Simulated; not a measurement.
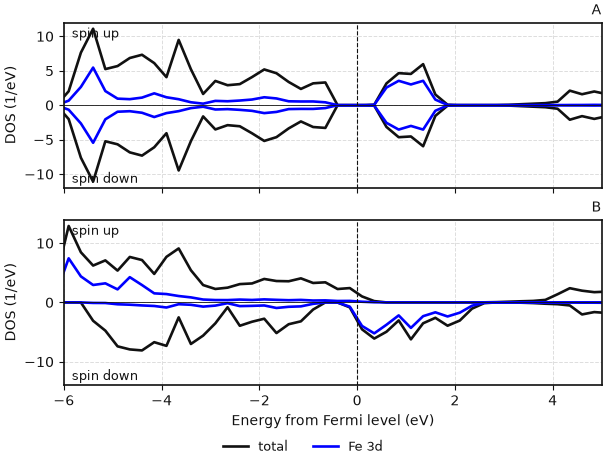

Spin-resolved densities of states of FeAgS2, space group I-42d, 8 atoms in the cell, in two magnetic states on the same cell (spin down negative; each from its own Fermi level). Level of theory: DFT with r2SCAN, PAW plane waves, spin-polarised, 5×5×5 k mesh, 500 eV cutoff.

Which panel is which state: ferromagnetic and antiferromagnetic?

A is antiferromagnetic (net moment 0.0 μB, local moments 7.8 μB in all, gap 0.77 eV); B is ferromagnetic (net moment 9.3 μB, local moments 9.3 μB in all, metal). Unequal spin channels mark a net moment; equal ones mean that moments cancel or are absent.

Which of these states is lowest in energy?

The antiferromagnetic one; the ferromagnetic state lies 124 meV an atom higher. Other orders weren't compared here.

Time and hardware: of two timed runs behind this (inputs of 8 atoms), the shorter needed 8 min of wall time and the longer 12 min, on one thread (processor not recorded). The program was a development build.
